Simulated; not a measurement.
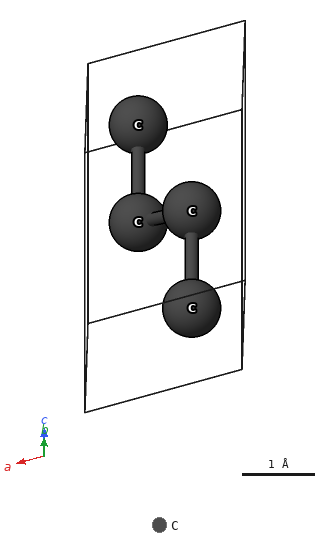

**Figure 1.** The input geometry (ball-and-stick view of the cell of the calculation, seen at an oblique angle).

**Field-gradient calculation, with input and output: C**

The run: field-gradient calculation of C (P6₃/mmc, 4 atoms in the cell). Method and program: DFT, PBEsol, all-electron PAW with datasets made for the crystal, scalar-relativistic, no spin polarisation.

The structure derives from an entry of the Crystallography Open Database. It belongs to a series of runs on one base structure; here: zz strain of +2 %, crystal datasets.

**The input**
```yaml
crystal:
  lattice:
    - [2.5220988435, 0.0, 0.0]
    - [-1.2610494217, 2.1842016693, 0.0]
    - [0.0, 0.0, 4.200972]
  atoms:
    - { symbol: C, position: [0.3333333333, 0.6666666667, 0.0625] }
    - { symbol: C, position: [0.6666666667, 0.3333333333, 0.5625] }
    - { symbol: C, position: [0.3333333333, 0.6666666667, 0.4375] }
    - { symbol: C, position: [0.6666666667, 0.3333333333, 0.9375] }
kpoints:
  mp_grid: { grid: [16, 16, 9] }
scf:
  occupations: { method: fermi_dirac, width: 0.05 }
hamiltonian:
  xc: pbesol
  pseudopotentials: { kind: all_electron, datasets: crystal }
output:
  forces: true
  stress: true
  eigenvalues: true
  efg: { contact_densities: true }
```

Launch command:
```bash
dft run input.yaml --threads 1 --pin off --max-ram 6144MiB --backend cpu --events-out ev --progress --plain --runs-dir out
```

**Output**
```
hamiltonian.pseudopotentials.datasets: crystal makes datasets for this crystal and solves the spheres of its atoms anew in each pass: cutoff 540.0 eV, the density's 2160.0 eV; recipe c7ac05734bf4.33, for an error of 0.50 meV an atom under PBE, 2.0 meV for the cell; an energy difference from a run of another recipe may be off by several times the error for the cell, under r2SCAN by more, where some 0.1 meV an atom stays at smaller errors; C in spheres of 0.773 Å, 4 of its electrons in bands
band count auto-derived: 13 (N_el = 16.0; filled up to band 8; 12 by the electrons, moments and atoms)
Engine: dft, x86_64-unknown-linux-gnu
Pseudopotentials: kind: all_electron
Pseudopotential: C, paw, valence charge 4, recommended cutoff 540 eV (normal), crystal/all_electron/pbesol/scalar/gaussian/C, Koelling and Harmon's equation, gaussian nucleus
Functional definition: PBEsol
  exchange = pbesol_x
  correlation = pbesol_c
Crystal: 4 atoms, lattice volume = 23.142 Å³
Basis set: ecut = 540 eV, 663 PW (Γ), exchange–correlation on 40×40×64 points (8 copies of the dense FFT grid, shifted against one another)
Bands: 13, of which v1, the nominal top of the filled ones, is band 8 counted from 1 (7 counted from 0)
Symmetry: 24 space group operations
Space group: P63/mmc (ITA 194), of the structure as read, at distance tolerance 2.8e-5 Å
k-points: 150 of 2304
Non-local potential: C, projectors of the file, l = 0: 1, l = 1: 1
PAW form: soft (Blöchl's): semilocal exchange-correlation on the pseudo side does not see the compensation charge
PAW one-centre angular grid: C, 110 points (default); XC on its mesh's 1883 points in the sphere
Initial density: superposition of atomic densities (neutral atoms: chi_scale 0, normalization atom)
Initial wavefunctions: pseudopotential atomic-orbital guess
Functional: x = pbesol(κ = 0.804, μ = 0.12345679012345678), c = pbesol(β = 0.046)
iter 1 solved again at ethr=1.85e-2 eV; its pass at ethr=1.00e-1 eV (dr2=2.96e0 eV) is discarded
SCF iter   1: F=—  HF=-4131.063354 eV  |F-HF|=—  |Δ(HF+E_count)|=         —  Δρ=1.39e-1  dr2=3.04e0  ethr=1.85e-2  ⟨swp⟩=2.0  Hψ=11585  notcnv=0
preconditioner: auto → none  [insulator: Δε(μ)=4.427 eV  Ē_g=17.455 eV  σ=0.050 eV  W_gap=1.00  n_scr=2 (ndim 8)  ℏωp=30.9 eV  f_vac=0.000  D(μ)=0.00/eV (n_scr^D=0)  ε∞_Penn≈4.1]
SCF iter   2: F=—  HF=-4130.291953 eV  |F-HF|=—  |Δ(HF+E_count)|=   7.71e-1  Δρ=5.51e-2  dr2=4.07e-1  ethr=1.85e-2  ⟨swp⟩=2.8  Hψ=4159  notcnv=0
iter 3 solved again at ethr=8.10e-6 eV; its pass at ethr=2.54e-3 eV (dr2=1.30e-3 eV) is discarded
SCF iter   3: F=—  HF=-4130.273907 eV  |F-HF|=—  |Δ(HF+E_count)|=   1.80e-2  Δρ=4.68e-3  dr2=1.35e-3  ethr=8.10e-6  ⟨swp⟩=3.9  Hψ=11058  notcnv=0  defer=28
SCF iter   4: F=—  HF=-4130.276037 eV  |F-HF|=—  |Δ(HF+E_count)|=   2.13e-3  Δρ=1.28e-3  dr2=8.52e-5  ethr=8.10e-6  ⟨swp⟩=2.1  Hψ=3248  notcnv=0  defer=7
SCF iter   5: F=—  HF=-4130.276367 eV  |F-HF|=—  |Δ(HF+E_count)|=   3.30e-4  Δρ=1.19e-4  dr2=4.70e-7  ethr=5.33e-7  ⟨swp⟩=3.0  Hψ=4957  notcnv=0  defer=3
SCF iter   6: F=-4130.276373 eV  HF=-4130.276373 eV  |F-HF|=2.18e-8  |Δ(HF+E_count)|=   5.50e-6  Δρ=2.20e-5  dr2=9.16e-9  ethr=2.94e-9  ⟨swp⟩=3.0  Hψ=4314  notcnv=0  defer=2
SCF 1 converged in 6 iterations: F = -4130.276370 eV  dr2 = 9.16e-9
  Residual-converged pass: ⟨swp⟩=4.0  Hψ=4844  notcnv=0  max |occ|·‖R‖ = 6.6e-6 eV (tolerance 6.7e-6 eV)  dr2=9.03e-9  dr2_onsite=5.24e-9  max |Δocc| = 4.8e-20
  greatest PAW one-centre occupation: 0.348 electrons in one spin orbital (limit 2), on the C atom at site 3 (counted from 0), in its partial waves of l = 0
SCF converged after 6 iterations
Free energy (F): -4130.276370 eV
Harris-Foulkes:  -4130.276370 eV  (|F-HF|=2.18e-8)
Internal energy: -4130.276370 eV  (E = F + TS)
E sigma→0 (E₀):  -4130.276370 eV
Past the cutoff: the bands carry plane waves up to 1.75 times it, of which those up to 1.5 times it add -0.000125 eV an atom, each by itself; the spheres take 0.000095 eV an atom off the energy for waves past 1.75 times it
By the cutoff:   a pressure is off by up to 0.007 GPa (1.2 times the spheres' own share and the shells' term, over an atom's volume, and 0.004 GPa: a bound that held against runs at twice the plane waves)
Past the cutoffs: a stress includes 0.0017 GPa for waves and charges beyond them, in addition to the slope of what the spheres take
In the spheres:  the bands' charges fall short by 1.6e-6 e at most (sound up to 1e-3)
Fermi energy:    15.123645 eV
--- Per-component energies (eV) ---
  E_band       = 69.832002
  E_kinetic    = 364.936395
  E_local      = -136.634727  (includes V_loc(G=0)·N_el)
  E_nonlocal   = 2.056214
  E_hartree    = 54.170752
  E_xc         = -183.296101
  E_vxc        = -238.943126  (∫ρ·V_xc dr)
  E_paw        = -3827.205414  (= ΣΔE_a)
  E_vpaw       = -316.007562  (= ΣTr[D̂ρ^β])
  E_ewald      = -690.386118
  E_smearing   = -0.000000  (= −TS)
  E_closure    = 286.082630  (closes the sum)
  Σ components = -4130.276370   (vs F -4130.276370, Δ=-9.09e-13)
  The terms above E_closure are by the made datasets' own strengths, without shells solved beside the bands.
--- Forces (eV/Å), atoms counted from 1 ---
  atom   1  C      0.00000000    -0.00000000     0.05217340
  atom   2  C     -0.00000000     0.00000000     0.05217340
  atom   3  C      0.00000000    -0.00000000    -0.05217340
  atom   4  C     -0.00000000     0.00000000    -0.05217340
  max |Σ_I F_I| component: 4.16e-17 eV/Å
--- Stress (GPa, compression-positive) ---
      -11.779410      -0.000000       0.000000
       -0.000000     -11.779410       0.000000
        0.000000       0.000000     -12.435851
  P = ⅓ Tr σ = -11.9982 GPa (-119.982 kbar)
--- PAW observables at the nuclei: V_zz in 10²¹ V/m², potentials from the cell's mean, atoms counted from 1 ---
  atom   1  C  V_zz =    +0.320040   η = 0.0000   by run symmetry: allowed
            electrostatic potential = -417.791978 V   contact ρ = 859.358422 e/Å³
  atom   2  C  V_zz =    +0.320040   η = 0.0000   by run symmetry: allowed
            electrostatic potential = -417.791978 V   contact ρ = 859.358422 e/Å³
  atom   3  C  V_zz =    +0.320040   η = 0.0000   by run symmetry: allowed
            electrostatic potential = -417.791978 V   contact ρ = 859.358422 e/Å³
  atom   4  C  V_zz =    +0.320040   η = 0.0000   by run symmetry: allowed
            electrostatic potential = -417.791978 V   contact ρ = 859.358422 e/Å³
--- Band table (eV; the first three rows and the last of 150) ---
  k-point 0: bands = ["-8.0295", "-2.5320", "-0.0101", "10.4894", "10.4894", "13.0850", "13.5053", "13.5053", "18.4263", "18.4263", "18.7141"]
  k-point 1: bands = ["-7.9471", "-3.1188", "0.7174", "10.5538", "10.5538", "12.5046", "13.3589", "13.3589", "18.5859", "18.5859", "19.0514"]
  k-point 2: bands = ["-7.7003", "-4.1361", "2.1534", "10.7443", "10.7443", "11.1137", "12.9784", "12.9784", "19.0126", "19.0126", "19.7335"]
  k-point 149: bands = ["-0.3997", "0.0448", "1.1647", "1.5979", "3.9157", "4.5595", "9.1129", "9.3025", "20.6995", "20.7853", "21.5907"]
```

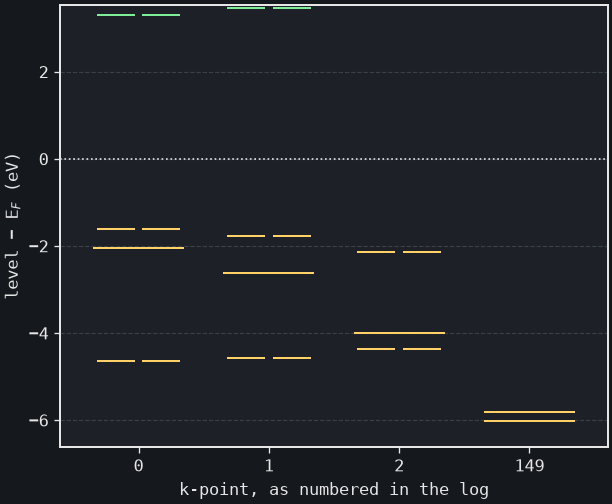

**Figure 2.** Kohn–Sham levels near the Fermi level (dotted) at the few k-points that the log prints; levels within 0.02 eV of each other stand side by side. Among these points the highest filled and lowest empty levels are 4.92 eV apart; the gap on the full mesh, 3.28 eV, has an edge at a point that isn't printed.

**Results in brief**

```tsv
quantity	value
outcome	converged
space group (tolerance 0.01 Å)	P6₃/mmc (194)
electrons in bands (core shells apart)	16
free energy	−4130.2764 eV
Fermi energy	15.124 eV
gap on the k-point mesh	3.28 eV
pressure	−12.00 GPa
field gradient V_zz (10²¹ V/m²)	C 0.32, C 0.32, C 0.32, C 0.32
largest force (length of the vector)	0.052 eV/Å
hardware	1 thread of Intel Xeon @ 2.90GHz (Ice Lake), 64 GiB of memory available, shared host
wall time	10 s
peak memory	0.49 GiB
```

**Remarks**

The cell is under a tension of 12.0 GPa at this level, so it is not at its equilibrium volume.
